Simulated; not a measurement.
**CH10OSi2: single-point calculation**

System: CH10OSi2.
Method: RKS PBE0-D4/def2-TZVPP.

The geometry is a transition state. The reaction was set up to form Si1–O7 and H2–H6 and to break Si1–H2 and H6–O7 (atoms counted from 1 in the order of the input); sticks are drawn by distance alone. The geometry comes from this level: PBE0-D4/def2-TZVP.

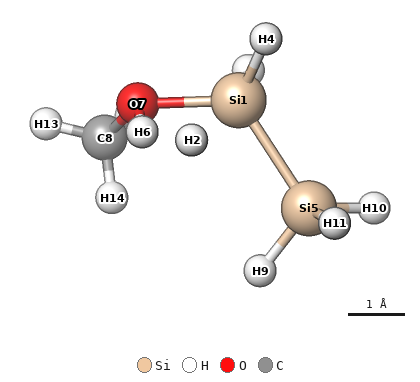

Fig. 1: The structure as given in the input (ball-and-stick view, seen at a tilt; atoms are numbered from 1 in the order of the input).

Input file:
```yaml
crystal:
  periodic: [false, false, false]
  atoms:
    - {symbol: Si, position_ang: [-0.366596, -0.857962, 0.576546]}
    - {symbol: H, position_ang: [1.118665, -0.251229, 1.401673]}
    - {symbol: H, position_ang: [-1.250223, -1.311724, -0.563303]}
    - {symbol: H, position_ang: [-0.435534, -1.995617, 1.528726]}
    - {symbol: Si, position_ang: [-1.318063, 1.135527, 1.328713]}
    - {symbol: H, position_ang: [1.514750, -0.389864, 0.307855]}
    - {symbol: O, position_ang: [1.061607, -0.842677, -0.596033]}
    - {symbol: C, position_ang: [1.047184, -0.192692, -1.868078]}
    - {symbol: H, position_ang: [-0.692033, 2.252055, 0.560132]}
    - {symbol: H, position_ang: [-2.791968, 1.224167, 1.124302]}
    - {symbol: H, position_ang: [-1.009816, 1.344334, 2.768652]}
    - {symbol: H, position_ang: [0.162595, -0.525438, -2.410238]}
    - {symbol: H, position_ang: [1.944031, -0.481188, -2.414626]}
    - {symbol: H, position_ang: [1.015402, 0.892308, -1.744221]}
basis:
  gaussian: {orbitals: def2-TZVPP}
hamiltonian: {xc: pbe0, dispersion: d4}
output: {orbitals: {seedname: orbitals}}
```

Run as:
```bash
dft run in.yaml --threads 8 --pin off --events-out ev --progress --plain --max-ram 19148MiB
```

The program's output:
```
Functional definition: PBE0
  name "PBE0"
  cite "Adamo & Barone, J. Chem. Phys. 110, 6158 (1999) doi:10.1063/1.478522"
  cite "Perdew, Burke & Ernzerhof, Phys. Rev. Lett. 77, 3865 (1996) doi:10.1103/PhysRevLett.77.3865"
  parent pbe
  parameter a = 0.25
  parameter kappa = 0.804
  parameter beta = 0.06672455060314922
  exchange = (1 - a)*pbe_x(kappa = kappa, mu = beta*pi^2/3) + a*exact_x
  correlation = pbe_c(beta = beta)
1503 factors; their error is unknown
mean field evaluation 1: about -18987.8145 eV, gradient 4.3e1 eV
mean field evaluation 2: about -18984.5525 eV, gradient 6.1e1 eV
mean field evaluation 4: about -18991.4836 eV, gradient 2.9e0 eV
mean field evaluation 8: about -18991.4995 eV, gradient 2.6e-2 eV
mean field evaluation 16: about -18991.5280 eV, gradient 2.0e-5 eV
mean field -18991.52801468 eV, -697.9257816194 hartree, gradient 2.0e-5 eV, S^2 0.000000; 0 other end points of the search recorded, 0 dependent functions left out
reference -18991.52805215 eV, -697.9257829963 hartree; 26, 26 occupied and 260, 260 virtual orbitals, 1503 factors
Total energy: -18991.77505360 eV, -697.9348601323 hartree
```

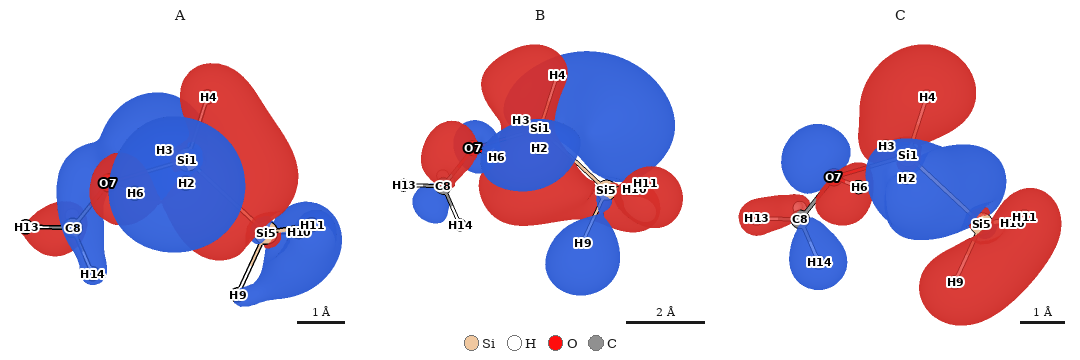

Fig. 2: Three frontier orbitals at ±0.06 Å⁻³ᐟ² (blue and red are the two phases). C is the HOMO−1 (−8.40 eV). Its weight (Hirshfeld) is mainly on Si1 (25 %), Si5 (20 %), H4 (15 %) and O7 (15 %). A is the HOMO (−6.89 eV). Its weight (Hirshfeld) is mainly on H2 (25 %), Si1 (25 %), Si5 (15 %), H3 (10 %) and O7 (10 %). B is the LUMO (−0.12 eV). It lies mainly on Si1 (35 %) and Si5 (25 %). The HOMO–LUMO gap is 6.77 eV between the orbital energies.

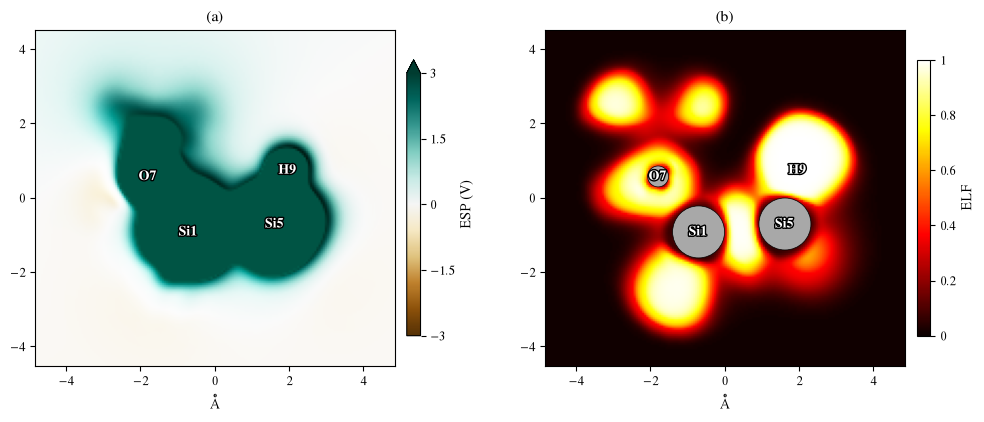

Fig. 3: (a) molecular electrostatic potential; (b) ELF on the plane of atoms Si5, Si1 and O7. Grey discs, where drawn, cover atomic cores. The section cuts through Si, O and H sites. Si–O (1.85 Å): the ELF peaks at about 0.90 between the atoms (a polar covalent bond). Si–H (1.49 Å): the ELF climbs to about 1 towards the hydrogen, as it does in any bond to H.

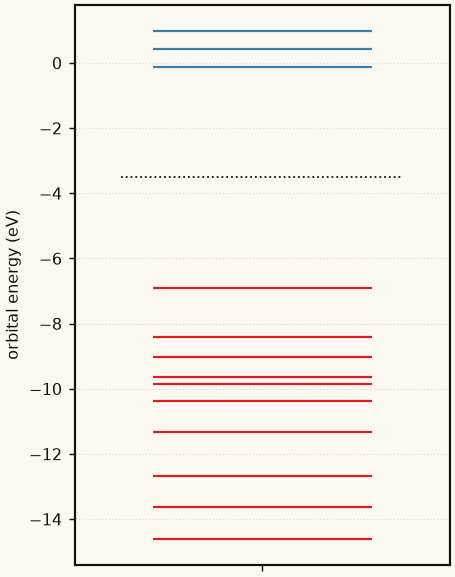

Fig. 4: Orbital energies near the frontier; the dotted line parts filled from empty levels, and levels within 0.02 eV of each other stand side by side. Highest filled −6.89 eV, lowest empty −0.12 eV, 6.77 eV apart.

Results in brief:

- outcome: converged
- total energy: −18991.7751 eV
- mean-field energy: −18991.5281 eV
- dispersion energy: −0.2470 eV
- SCF solution under orbital rotations: stable
- HOMO: −6.89 eV
- LUMO: −0.12 eV
- hardware: 8 threads of Arm Neoverse V1, 23 GiB of memory available, shared host
- wall time: 2.1 s (CPU time 14 s)
- peak memory: 0.77 GiB
